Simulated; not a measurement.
# How Si expands on heating

Si (space group Fd3̄m, No. 227), with a = 5.400 Å. Computed with LDA phonons from Quantum ESPRESSO in the quasi-harmonic approximation.

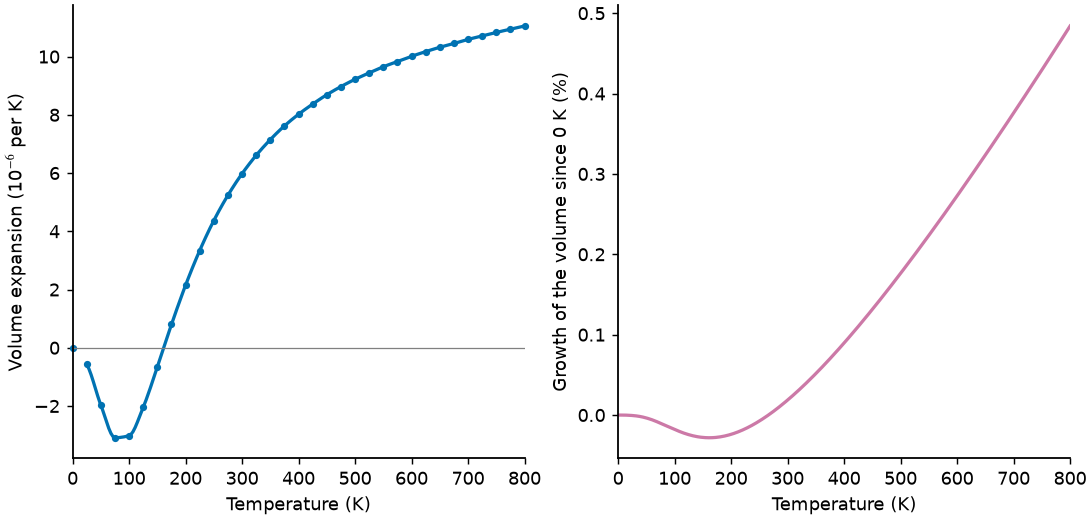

At 300 K the volume grows by 6.0 × 10⁻⁶ per kelvin, which is 2.0 × 10⁻⁶ for a length. Below about 160 K the coefficient is negative: there the crystal contracts as it warms. From 0 to 800 K the volume grows by 0.48 % in all. These are quasi-harmonic values: phonons at several volumes, no other anharmonic effects.

The crystal structure behind this run, an ordinary form of Si, was measured under non-ambient conditions.

Measured cost of this study's runs, whether or not they are used above (Quantum ESPRESSO's pw.x, LDA, Si, cutoff 40 Ry), all on 8 MPI ranks of Arm Neoverse N1, shared host:

| run | atoms | k-mesh | supercell | runs | wall time |
| --- | --- | --- | --- | --- | --- |
| SCF | 2 | 6×6×6 | – | 1 | 1.7 s |
| cell relaxation | 2 | 10×10×10 | – | 1 | 7.7 s |
| SCF | 2 | 12×12×12 | – | 6 | 3.2 to 3.6 s each |
| SCF | 54 in the unit cell | 3×3×3 | 3×3×3 | 6 | 21 to 24 min each |

[This study's Quantum ESPRESSO runs used version 7.5.]
